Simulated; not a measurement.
# SrTl2O4 (Pnma) as a reference phase

Aim: the relaxed structure and energy per atom of SrTl2O4 (Pnma), a reference for formation energies.

Program: an electronic-structure code. Level of theory: plane-wave PAW DFT, PBEsol; relaxation of a reference phase for chemical potentials; PAW set soft_1. Results are calculated unless marked as measured.

**1. The structure**

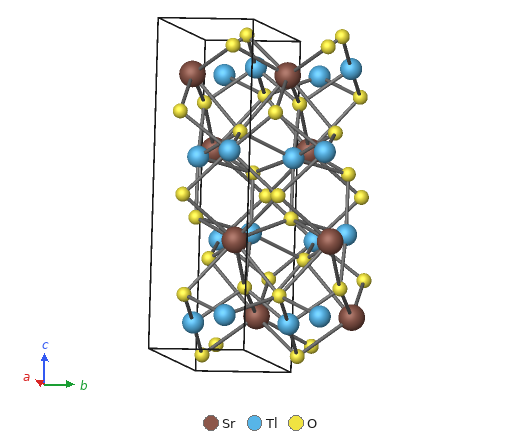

The cell as given, slightly off an axis (strontium brown, thallium blue, oxygen yellow). 1×2×1 cells are drawn.

**2. Reference phase**

Cell and atoms are relaxed together, until forces and stress fall under their thresholds.

Input file pbesol/input.yaml:

```yaml
crystal:
  lattice:
    - [10.0916768, 0.0, 0.0]
    - [0.0, 3.4310056, 0.0]
    - [0.0, 0.0, 11.7880016]
  atoms:
    - { symbol: Sr, position: [0.74544989, 0.25, 0.84804742] }
    - { symbol: Sr, position: [0.25455011, 0.75, 0.15195258] }
    - { symbol: Sr, position: [0.24544989, 0.25, 0.65195258] }
    - { symbol: Sr, position: [0.75455011, 0.75, 0.34804742] }
    - { symbol: Tl, position: [0.08004283, 0.25, 0.39220508] }
    - { symbol: Tl, position: [0.91995717, 0.75, 0.60779492] }
    - { symbol: Tl, position: [0.58004283, 0.25, 0.10779492] }
    - { symbol: Tl, position: [0.41995717, 0.75, 0.89220508] }
    - { symbol: Tl, position: [0.07561117, 0.25, 0.89040944] }
    - { symbol: Tl, position: [0.92438883, 0.75, 0.10959056] }
    - { symbol: Tl, position: [0.57561117, 0.25, 0.60959056] }
    - { symbol: Tl, position: [0.42438883, 0.75, 0.39040944] }
    - { symbol: O, position: [0.08685918, 0.25, 0.07420161] }
    - { symbol: O, position: [0.91314082, 0.75, 0.92579839] }
    - { symbol: O, position: [0.58685918, 0.25, 0.42579839] }
    - { symbol: O, position: [0.41314082, 0.75, 0.57420161] }
    - { symbol: O, position: [0.97918666, 0.25, 0.72056758] }
    - { symbol: O, position: [0.02081334, 0.75, 0.27943242] }
    - { symbol: O, position: [0.47918666, 0.25, 0.77943242] }
    - { symbol: O, position: [0.52081334, 0.75, 0.22056758] }
    - { symbol: O, position: [0.37510556, 0.25, 0.02395404] }
    - { symbol: O, position: [0.62489444, 0.75, 0.97604596] }
    - { symbol: O, position: [0.87510556, 0.25, 0.47604596] }
    - { symbol: O, position: [0.12489444, 0.75, 0.52395404] }
    - { symbol: O, position: [0.21031005, 0.75, 0.8210373] }
    - { symbol: O, position: [0.78968995, 0.25, 0.1789627] }
    - { symbol: O, position: [0.71031005, 0.75, 0.6789627] }
    - { symbol: O, position: [0.28968995, 0.25, 0.3210373] }
basis:
  ecutwfc: 420
  xc_grid: 2
hamiltonian:
  xc: pbesol
  pseudopotentials: { kind: paw, paw: { folder: soft_1 }, xc_functional: pbe }
kpoints:
  mp_grid: { grid: [4, 11, 4] }
scf:
  occupations: { method: fermi_dirac, width: 0.05 }
  max_iter: 150
output:
  forces: true
  stress: true
relax:
  f_tol: 0.01
  max_steps: 60
  cell: {}
checkpoint:
  write: "../pbesol.run"
  compress: false
  write_wavefunctions: false
  write_every: 100000
```

Command:

```console
$ dft run input.yaml --threads 4 --pin off --max-ram 7536MiB --backend cpu --events-out ev --progress --plain --runs-dir out
```

Numbers of over 12 decimals in the logs are rounded to 6 here.

What it wrote:

```text
[... repeated set-up lines and file paths are left out, and long positions are rounded to six places ...]
Engine: dft, aarch64-unknown-linux-gnu
Pseudopotentials: kind: paw
Pseudopotential: Sr, paw, valence charge 10, recommended cutoff 420 eV (normal), soft_1/Sr.paw
Pseudopotential: Tl, paw, valence charge 13, recommended cutoff 420 eV (normal), soft_1/Tl.paw
Pseudopotential: O, paw, valence charge 6, recommended cutoff 420 eV (normal), soft_1/O.paw
Functional definition: PBEsol
  exchange = pbesol_x
  correlation = pbesol_c
Crystal: 28 atoms, lattice volume = 408.155 Å³
Basis set: ecut = 420 eV, 8001 PW (Γ), exchange–correlation on 144×48×160 points (8 copies of the dense FFT grid, shifted against one another)
Bands: 148, of which v1, the nominal top of the filled ones, is band 120 counted from 1 (119 counted from 0)
Symmetry: 8 space group operations
Space group: Pnma (ITA 62), of the structure as read, at distance tolerance 7.4e-5 Å
k-points: 54 of 176
Non-local potential: Sr, projectors of the file, l = 0: 3, l = 1: 2, l = 2: 2
Non-local potential: Tl, projectors of the file, l = 0: 2, l = 1: 2, l = 2: 2, l = 3: 1
Non-local potential: O, projectors of the file, l = 0: 2, l = 1: 2, l = 2: 1
PAW form: soft (Blöchl's): semilocal exchange-correlation on the pseudo side does not see the compensation charge
PAW frozen core: Sr, regenerated for the run's functional, and the local potential with it (the file was generated under x = pbe(κ = 0.804, μ = 0.219515), c = pbe(β = 0.066725))
PAW frozen core: Tl, regenerated for the run's functional, and the local potential with it (the file was generated under x = pbe(κ = 0.804, μ = 0.219515), c = pbe(β = 0.066725))
PAW frozen core: O, regenerated for the run's functional, and the local potential with it (the file was generated under x = pbe(κ = 0.804, μ = 0.219515), c = pbe(β = 0.066725))
PAW one-centre angular grid: Sr, 110 points (default); XC on 64 Gauss nodes
PAW one-centre angular grid: Tl, 590 points (default); XC on 64 Gauss nodes
PAW one-centre angular grid: O, 110 points (default); XC on 64 Gauss nodes
Initial density: superposition of atomic densities (chi_scale 0.1, normalization cell, long waves kept (reshape's long-wave potential 0.01 eV rms))
Initial wavefunctions: pseudopotential atomic-orbital guess
Functional: x = pbesol(κ = 0.804, μ = 0.123457), c = pbesol(β = 0.046)
SCF iter   1: F=—  HF=-113328.931117 eV  |F-HF|=—  |Δ(HF+E_count)|=         —  Δρ=7.96e-2  dr2=2.49e1  ethr=3.10e-3  ⟨swp⟩=8.3  Hψ=41244  notcnv=0  defer=372
preconditioner: auto → Resta (q_TF=auto, 2.497 Å⁻¹)  ε∞=5.3  [insulator: Δε(μ)=0.249 eV  Ē_g=13.536 eV  σ=0.050 eV  W_gap=0.65  n_scr=114 (ndim 8)  ℏωp=28.0 eV  f_vac=0.000  D(μ)=0.62/eV (n_scr^D=0)  ε∞_Penn≈5.3]
SCF iter   2: F=—  HF=-113323.224811 eV  |F-HF|=—  |Δ(HF+E_count)|=    5.71e0  Δρ=2.75e-2  dr2=4.47e0  ethr=3.10e-3  ⟨swp⟩=2.7  Hψ=14901  notcnv=0  defer=1094
SCF iter   3: F=—  HF=-113321.933533 eV  |F-HF|=—  |Δ(HF+E_count)|=    1.29e0  Δρ=8.00e-3  dr2=5.51e-1  ethr=1.86e-3  ⟨swp⟩=2.8  Hψ=12803  notcnv=0  defer=1094
SCF iter   4: F=—  HF=-113321.786821 eV  |F-HF|=—  |Δ(HF+E_count)|=   1.47e-1  Δρ=1.98e-3  dr2=1.86e-2  ethr=2.30e-4  ⟨swp⟩=2.9  Hψ=13887  notcnv=0  defer=1094
SCF iter   5: F=—  HF=-113321.788830 eV  |F-HF|=—  |Δ(HF+E_count)|=   2.01e-3  Δρ=4.21e-4  dr2=8.49e-4  ethr=7.73e-6  ⟨swp⟩=2.3  Hψ=14233  notcnv=0  defer=1084
SCF iter   6: F=—  HF=-113321.789285 eV  |F-HF|=—  |Δ(HF+E_count)|=   4.56e-4  Δρ=1.27e-4  dr2=8.69e-5  ethr=3.54e-7  ⟨swp⟩=2.0  Hψ=11585  notcnv=0  defer=1084
SCF iter   7: F=—  HF=-113321.789174 eV  |F-HF|=—  |Δ(HF+E_count)|=   1.11e-4  Δρ=3.08e-5  dr2=4.23e-6  ethr=3.62e-8  ⟨swp⟩=2.0  Hψ=12049  notcnv=0  defer=1084
SCF iter   8: F=—  HF=-113321.789175 eV  |F-HF|=—  |Δ(HF+E_count)|=   1.12e-6  Δρ=9.81e-6  dr2=3.17e-7  ethr=1.76e-9  ⟨swp⟩=2.0  Hψ=12908  notcnv=0  defer=1084
SCF iter   9: F=-113321.789175 eV  HF=-113321.789175 eV  |F-HF|=2.18e-10  |Δ(HF+E_count)|=   4.18e-8  Δρ=2.35e-6  dr2=2.01e-8  ethr=4.17e-11  ⟨swp⟩=4.3  Hψ=27679  notcnv=0
SCF 1 converged in 9 iterations: F = -113321.789175 eV  dr2 = 2.01e-8
  greatest PAW one-centre occupation: 0.986 electrons in one spin orbital (limit 2), on the Sr atom at site 3 (counted from 0), in its partial waves of l = 0
relax step   1: F+E_penalty+E_count = -113321.78917531 eV  Δ(F+E_penalty+E_count) = +0.000e0 eV  max|allowed force component| = 7.474e-2 eV/Å  Δτ_max = 0.0000 Å  P = -1.273 GPa  Ω = 408.155 Å³  (9 SCF iters, dr2 threshold 1.00e-7 eV, accepted)
[... the SCF cycles and remarks between the steps are left out from here to the last step ...]
relax step   2: F+E_penalty+E_count = -113321.78819967 eV  Δ(F+E_penalty+E_count) = +9.756e-4 eV  max|allowed force component| = 1.668e-1 eV/Å  Δτ_max = 0.0373 Å  P = +1.394 GPa  Ω = 397.851 Å³  energy of the carried Pulay correction = +1.994e-2 eV  (6 SCF iters, dr2 threshold 2.80e-6 eV, rejected (line search))
relax step   3: F+E_penalty+E_count = -113321.82555502 eV  Δ(F+E_penalty+E_count) = -3.638e-2 eV  max|allowed force component| = 2.121e-2 eV/Å  Δτ_max = 0.0163 Å  P = -0.023 GPa  Ω = 403.284 Å³  energy of the carried Pulay correction = +9.364e-3 eV  (9 SCF iters, accepted)
relax step   4: F+E_penalty+E_count = -113321.82619508 eV  Δ(F+E_penalty+E_count) = -6.401e-4 eV  max|allowed force component| = 1.393e-2 eV/Å  Δτ_max = 0.0025 Å  P = +0.009 GPa  Ω = 403.117 Å³  energy of the carried Pulay correction = +9.688e-3 eV  (6 SCF iters, dr2 threshold 2.81e-8 eV, accepted)
relax step   5: F+E_penalty+E_count = -113321.82661680 eV  Δ(F+E_penalty+E_count) = -4.217e-4 eV  max|allowed force component| = 4.596e-3 eV/Å  Δτ_max = 0.0069 Å  P = -0.008 GPa  Ω = 403.057 Å³  energy of the carried Pulay correction = +9.803e-3 eV  (6 SCF iters, dr2 threshold 1.21e-8 eV, accepted)
relax step   6: F+E_penalty+E_count = -113321.81737551 eV  Δ(F+E_penalty+E_count) = +9.241e-3 eV  max|allowed force component| = 4.531e-3 eV/Å  Δτ_max = 0.0000 Å  P = -0.049 GPa  Ω = 403.057 Å³  stress off target by 6.02e-2 GPa  SCF on the basis re-selected at this cell (its energy is not comparable with the rows above)  (8 SCF iters)
relax step   7: F+E_penalty+E_count = -113321.81776703 eV  Δ(F+E_penalty+E_count) = -3.915e-4 eV  max|allowed force component| = 1.027e-3 eV/Å  Δτ_max = 0.0010 Å  P = +0.003 GPa  Ω = 402.879 Å³  energy of the carried Pulay correction = +3.512e-4 eV  (6 SCF iters, dr2 threshold 9.05e-9 eV, accepted)
iter 1 solved again at ethr=5.75e-7 eV; its pass at ethr=3.10e-3 eV (dr2=1.38e-3 eV) is discarded
SCF iter   1: F=—  HF=-113321.817505 eV  |F-HF|=—  |Δ(HF+E_count)|=         —  Δρ=3.23e-6  dr2=1.10e-8  ethr=5.75e-7  ⟨swp⟩=4.3  Hψ=63957  notcnv=0
eigensolver tolerance schedule: the retry pair's looser diagonalisation over-reported the residual by 125151.93 of it (diagonalisation noise at an unbounded share of the residual, at the tolerance the schedule requests for it); [...]
SCF iter   2: F=—  HF=-113321.817453 eV  |F-HF|=—  |Δ(HF+E_count)|=   5.18e-5  Δρ=1.71e-6  dr2=3.26e-9  ethr=4.59e-12  ⟨swp⟩=5.0  Hψ=28441  notcnv=0
SCF iter   3: F=—  HF=-113321.817453 eV  |F-HF|=—  |Δ(HF+E_count)|=  5.53e-10  Δρ=1.00e-6  dr2=9.88e-10  ethr=1.36e-12  ⟨swp⟩=2.1  Hψ=14012  notcnv=0
iter 4 did not close the SCF: its close was put off for the readings that it lacked (scf_convergence_deferred on its scf_iter line)
SCF iter   4: F=-113321.817453 eV  HF=-113321.817453 eV  |F-HF|=2.91e-11  |Δ(HF+E_count)|=  5.24e-10  Δρ=1.07e-7  dr2=2.17e-11  ethr=1.00e-12  ⟨swp⟩=2.0  Hψ=14237  notcnv=0
iter 5 did not close the SCF: its close was put off for the readings that it lacked (scf_convergence_deferred on its scf_iter line)
SCF iter   5: F=-113321.817453 eV  HF=-113321.817453 eV  |F-HF|=5.82e-11  |Δ(HF+E_count)|=  5.82e-11  Δρ=1.64e-8  dr2=1.71e-12  ethr=1.00e-12  ⟨swp⟩=1.0  Hψ=7972  notcnv=0
iter 6 did not close the SCF: its close was put off for the readings that it lacked (scf_convergence_deferred on its scf_iter line)
SCF iter   6: F=-113321.817453 eV  HF=-113321.817453 eV  |F-HF|=4.37e-11  |Δ(HF+E_count)|=  2.91e-11  Δρ=7.39e-9  dr2=2.22e-13  ethr=1.00e-12  ⟨swp⟩=1.0  Hψ=7972  notcnv=0
iter 7 did not close the SCF: its close was put off for the readings that it lacked (scf_convergence_deferred on its scf_iter line)
SCF iter   7: F=-113321.817453 eV  HF=-113321.817453 eV  |F-HF|=2.91e-11  |Δ(HF+E_count)|=  1.46e-11  Δρ=3.04e-9  dr2=1.74e-14  ethr=1.00e-12  ⟨swp⟩=1.0  Hψ=7972  notcnv=0
SCF iter   8: F=-113321.817453 eV  HF=-113321.817453 eV  |F-HF|=0.00e0  |Δ(HF+E_count)|=  1.46e-11  Δρ=1.00e-9  dr2=1.85e-15  ethr=1.00e-12  ⟨swp⟩=1.0  Hψ=16180  notcnv=0
SCF 8 converged in 8 iterations: F = -113321.817453 eV  dr2 = 1.85e-15
relax step   8: F+E_penalty+E_count = -113321.81745348 eV  Δ(F+E_penalty+E_count) = +3.136e-4 eV  max|allowed force component| = 1.022e-3 eV/Å  Δτ_max = 0.0000 Å  P = +0.003 GPa  Ω = 402.879 Å³  stress off target by 4.48e-3 GPa  SCF on the basis re-selected at this cell (its energy is not comparable with the rows above)  (8 SCF iters)
basis re-selected at this cell: Δ(F+E_penalty+E_count) = +3.136e-4 eV, ΔP = -0.001 GPa vs the last step (what re-selecting the basis moved, of the pressure what is left beyond the Pulay correction that the steps carried, after the strain that the cell walked [...]
SCF converged after 8 iterations
Free energy (F): -113321.817453 eV
Harris-Foulkes:  -113321.817453 eV  (|F-HF|=0.00e0)
Internal energy: -113321.814644 eV  (E = F + TS)
E sigma→0 (E₀):  -113321.816049 eV
Entropy (-TS):   -0.002809 eV (-0.100 meV/atom)
Fermi energy:    9.448429 eV
--- Per-component energies (eV) ---
  E_band       = 120.911513
  E_kinetic    = 5771.808191
  E_local      = -12952.168926  (includes V_loc(G=0)·N_el)
  E_nonlocal   = 4339.178917
  E_hartree    = 4428.895938
  E_xc         = -3264.465337
  E_vxc        = -3020.391479  (∫ρ·V_xc dr)
  E_paw        = -93438.964215  (= ΣΔE_a)
  E_vpaw       = -2875.318511  (= ΣTr[D̂ρ^β])
  E_aug_tail   = 0.011443  (compensation charges beyond the density's cutoff)
  E_ewald      = -18207.519315
  E_core_change = 1.408660  (= ΣΔE_core)
  E_smearing   = -0.002809  (= −TS)
  E_closure    = 0.000000  (closes the sum)
  Σ components = -113321.817453   (vs F -113321.817453, Δ=0.00e0)
--- Forces (eV/Å), atoms counted from 1 ---
  atom   1  Sr     0.00023620     0.00000000     0.00079029
  atom   2  Sr    -0.00023620     0.00000000    -0.00079029
  atom   3  Sr     0.00023620     0.00000000    -0.00079029
  atom   4  Sr    -0.00023620     0.00000000     0.00079029
  atom   5  Tl    -0.00029143     0.00000000     0.00081439
  atom   6  Tl     0.00029143     0.00000000    -0.00081439
  atom   7  Tl    -0.00029143     0.00000000    -0.00081439
  atom   8  Tl     0.00029143     0.00000000     0.00081439
  atom   9  Tl    -0.00038383     0.00000000     0.00048239
  atom  10  Tl     0.00038383     0.00000000    -0.00048239
  atom  11  Tl    -0.00038383     0.00000000    -0.00048239
  atom  12  Tl     0.00038383     0.00000000     0.00048239
  atom  13  O      0.00053600     0.00000000     0.00102194
  atom  14  O     -0.00053600    -0.00000000    -0.00102194
  atom  15  O      0.00053600    -0.00000000    -0.00102194
  atom  16  O     -0.00053600     0.00000000     0.00102194
  atom  17  O     -0.00073516     0.00000000     0.00019450
  atom  18  O      0.00073516     0.00000000    -0.00019450
  atom  19  O     -0.00073516     0.00000000    -0.00019450
  atom  20  O      0.00073516     0.00000000     0.00019450
  atom  21  O     -0.00014693     0.00000000    -0.00054984
  atom  22  O      0.00014693     0.00000000     0.00054984
  atom  23  O     -0.00014693     0.00000000     0.00054984
  atom  24  O      0.00014693     0.00000000    -0.00054984
  atom  25  O      0.00082784     0.00000000    -0.00068837
  atom  26  O     -0.00082784     0.00000000     0.00068837
  atom  27  O      0.00082784     0.00000000     0.00068837
  atom  28  O     -0.00082784     0.00000000    -0.00068837
  max |Σ_I F_I| component: 4.34e-19 eV/Å
--- Stress (GPa, compression-positive) ---
        0.000946       0.000000       0.000000
        0.000000       0.002499       0.000000
        0.000000       0.000000       0.004483
  P = ⅓ Tr σ = 0.0026 GPa (0.026 kbar)
--- Relaxed structure (6 steps of the walk, 5 accepted, 2 SCFs on fresh bases) ---
  F+E_penalty+E_count = -113321.81745348 eV   max|allowed force component| = 1.022e-3 eV/Å   (the final SCF, on the basis selected at the relaxed cell)
  cell:  # Å, volume = 402.8785 Å³
    - [10.018845, 0.0, 0.0]
    - [0.0, 3.421767, 0.0]
    - [0.0, 0.0, 11.751845]
  atoms:
    - { symbol: Sr, position: [0.745822, 0.25, 0.848170] }
    - { symbol: Sr, position: [0.254178, 0.750000, 0.151830] }
    - { symbol: Sr, position: [0.245822, 0.25, 0.651830] }
    - { symbol: Sr, position: [0.754178, 0.750000, 0.348170] }
    - { symbol: Tl, position: [0.079342, 0.25, 0.392095] }
    - { symbol: Tl, position: [0.920658, 0.750000, 0.607905] }
    - { symbol: Tl, position: [0.579342, 0.25, 0.107905] }
    - { symbol: Tl, position: [0.420658, 0.750000, 0.892095] }
    - { symbol: Tl, position: [0.076963, 0.25, 0.890870] }
    - { symbol: Tl, position: [0.923037, 0.750000, 0.109130] }
    - { symbol: Tl, position: [0.576963, 0.25, 0.609130] }
    - { symbol: Tl, position: [0.423037, 0.750000, 0.390870] }
    - { symbol: O, position: [0.086757, 0.25, 0.075307] }
    - { symbol: O, position: [0.913243, 0.750000, 0.924693] }
    - { symbol: O, position: [0.586757, 0.25, 0.424693] }
    - { symbol: O, position: [0.413243, 0.750000, 0.575307] }
    - { symbol: O, position: [0.980465, 0.25, 0.720288] }
    - { symbol: O, position: [0.019535, 0.750000, 0.279712] }
    - { symbol: O, position: [0.480465, 0.25, 0.779712] }
    - { symbol: O, position: [0.519535, 0.750000, 0.220288] }
    - { symbol: O, position: [0.373394, 0.25, 0.023856] }
    - { symbol: O, position: [0.626606, 0.750000, 0.976144] }
    - { symbol: O, position: [0.873394, 0.25, 0.476144] }
    - { symbol: O, position: [0.126606, 0.750000, 0.523856] }
    - { symbol: O, position: [0.210757, 0.750000, 0.819560] }
    - { symbol: O, position: [0.789243, 0.25, 0.180440] }
    - { symbol: O, position: [0.710757, 0.750000, 0.680440] }
    - { symbol: O, position: [0.289243, 0.25, 0.319560] }
```

Wall time 6.7 min (4 threads of Arm Neoverse V2, shared host); peak memory 2.8 GiB; 27 min of CPU time.

The steps of the relaxation:

```
step  energy less that of the first step (eV)  largest force component (eV/Å)  pressure (GPa)  volume (Å³)
   1                                   0.0000                          0.0747           -1.27       408.15
   2                                   0.0010                          0.1668            1.39       397.85
   3                                  -0.0364                          0.0212           -0.02       403.28
   4                                  -0.0370                          0.0139            0.01       403.12
   5                                  -0.0374                          0.0046           -0.01       403.06
   6                                  -0.0282                          0.0045           -0.05       403.06
   7                                  -0.0286                          0.0010            0.00       402.88
  8*                                  -0.0283                          0.0010            0.00       402.88
```

Relaxation steps marked * repeat the geometry before them on a plane-wave basis chosen anew for their cell, so energy and pressure can jump there. The log counts 2 steps on a newly chosen plane-wave basis, not all of them marked here; energy and pressure can jump at such steps. Relaxation step 2 was tried and not accepted.

Forces are held to the 8 operations that the run works with; a distortion that breaks them can't arise in this run.

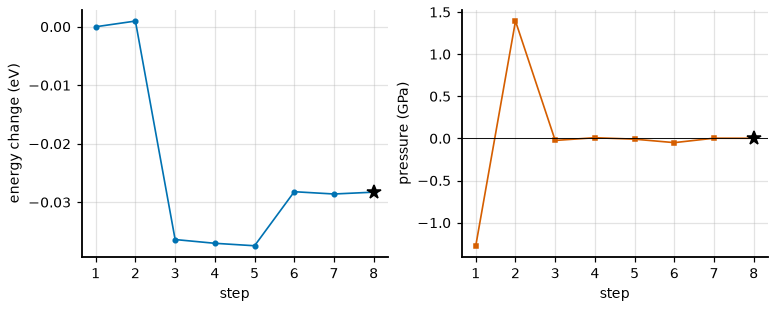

Energy and pressure along the relaxation. Stars mark steps on a basis chosen anew.

```
conventional cell, symmetrised  before   after  change
                         a (Å)  10.092  10.019  -0.7 %
                         b (Å)   3.431   3.422  -0.3 %
                         c (Å)  11.788  11.752  -0.3 %
              volume (Å³/atom)   14.58   14.39  -1.3 %
```

The atoms that moved most (Å, as changes of fractional coordinates times the final cell):

```
atom      dx     dy      dz  length
 O26  -0.004  0.000   0.017   0.018
 O28  -0.004  0.000  -0.017   0.018
 O27   0.004  0.000   0.017   0.018
 O25   0.004  0.000  -0.017   0.018
 O23  -0.017  0.000   0.001   0.017
 O21  -0.017  0.000  -0.001   0.017
 O24   0.017  0.000  -0.001   0.017
 O22   0.017  0.000   0.001   0.017
```

The relaxed structure:

```
Sr Tl O
1.0
    10.01884    0.00000    0.00000
     0.00000    3.42177    0.00000
     0.00000    0.00000   11.75184
Sr Tl O
4 8 16
Direct
  0.74582 0.25000 0.84817
  0.25418 0.75000 0.15183
  0.24582 0.25000 0.65183
  0.75418 0.75000 0.34817
  0.07934 0.25000 0.39209
  0.92066 0.75000 0.60791
  0.57934 0.25000 0.10791
  0.42066 0.75000 0.89209
  0.07696 0.25000 0.89087
  0.92304 0.75000 0.10913
  0.57696 0.25000 0.60913
  0.42304 0.75000 0.39087
  0.08676 0.25000 0.07531
  0.91324 0.75000 0.92469
  0.58676 0.25000 0.42469
  0.41324 0.75000 0.57531
  0.98046 0.25000 0.72029
  0.01954 0.75000 0.27971
  0.48046 0.25000 0.77971
  0.51954 0.75000 0.22029
  0.37339 0.25000 0.02386
  0.62661 0.75000 0.97614
  0.87339 0.25000 0.47614
  0.12661 0.75000 0.52386
  0.21076 0.75000 0.81956
  0.78924 0.25000 0.18044
  0.71076 0.75000 0.68044
  0.28924 0.25000 0.31956
```

This step gave:

```
energy per atom on the program's zero : -4047.2077 eV
```

The relaxation ends with a largest force component of 0.0010 eV/Å and a pressure of 0.00 GPa.

**3. Results**

```yaml
formation_energy_from_sr_fcc_tl_hcp_and_o_o2_molecule: -1.387 eV/atom
volume_per_atom_start_and_end: 14.58 and 14.39 Å³
cell_vectors_at_the_end_lengths: 10.019, 3.422, 11.752 Å
```

In words: The cell shrank by 1.3 % in volume. First to last step the energy falls by 0.028 eV, across changes of basis; the largest move, 0.018 Å, is that of O26 and 3 other atoms alike. The energy per atom is on the program's own zero and has a meaning only in differences between runs alike.

[Logs are printed without paths, hosts, clocks, repeated set-up lines and the standing remarks that a program may print on its own settings, such as how far it seeks lower states.]

[Elemental Th, Pa, Ac and Ra were run at their measured lattice, without relaxation.]

[Hosts, paths, dates, database ids (printed as entryN), source tags and the programs' standing remarks are cut or masked in the printed files.]
